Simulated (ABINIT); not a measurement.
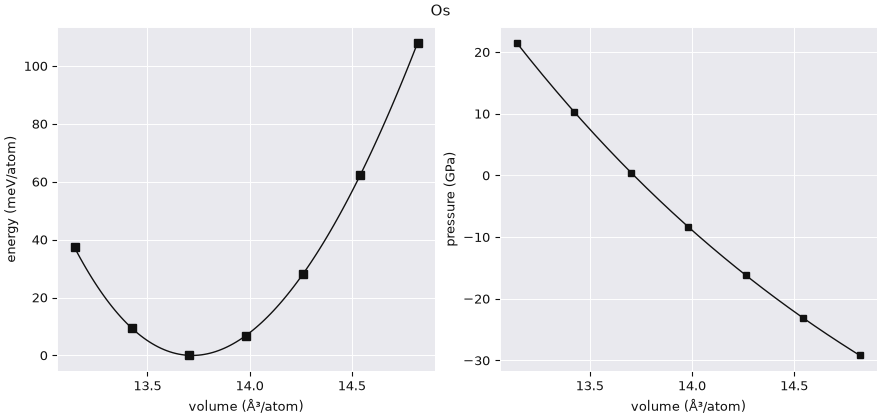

The picture above shows the energy and pressure against volume for Os, space group P6_3/mmc (No. 194).

Starting cell:
```
Os
1.0
     2.73410    0.00000    0.00000
    -1.36705    2.36780    0.00000
     0.00000    0.00000    4.31970
Os
2
Direct
  0.66667 0.33333 0.75000
  0.33333 0.66667 0.25000
```

How it was computed, with ABINIT 10.8.3: plane-wave DFT, no spin polarisation; energies at scaled volumes of the given cell, shape and fractions fixed, counted from the fit's minimum, third-order Birch-Murnaghan fit. Level: LDA-PZ.

- k mesh: 11×11×6
- occupations: Fermi–Dirac
- smearing width: 0.05 eV
- potentials: JTH PAW LDA v2.0
- wave cutoff: 408.2 eV
- program settings: ecut fine grid 816.342 eV

> Give the fitted equation-of-state parameters.

A third-order Birch–Murnaghan fit gives V0 = 13.72 Å³/atom, B0 = 455 GPa and B′ = 4.9.

> What does the pressure do across the range?

It falls from 21.47 GPa at volume 13.14 Å³/atom to −29.18 GPa at 14.82 Å³/atom, and changes sign near 13.72 Å³/atom.

Note: pressures at fixed basis lie under the slope of the energies; shape and atomic fractions are frozen while scaling, which makes layered, chain and framework solids too stiff.

Time and hardware: the LDA-PZ equation of state behind this (2 atoms in its input) took 50 s on one thread of Arm Neoverse V1. Command: `abinit run.abi > log 2>&1`. The host was shared with other jobs.
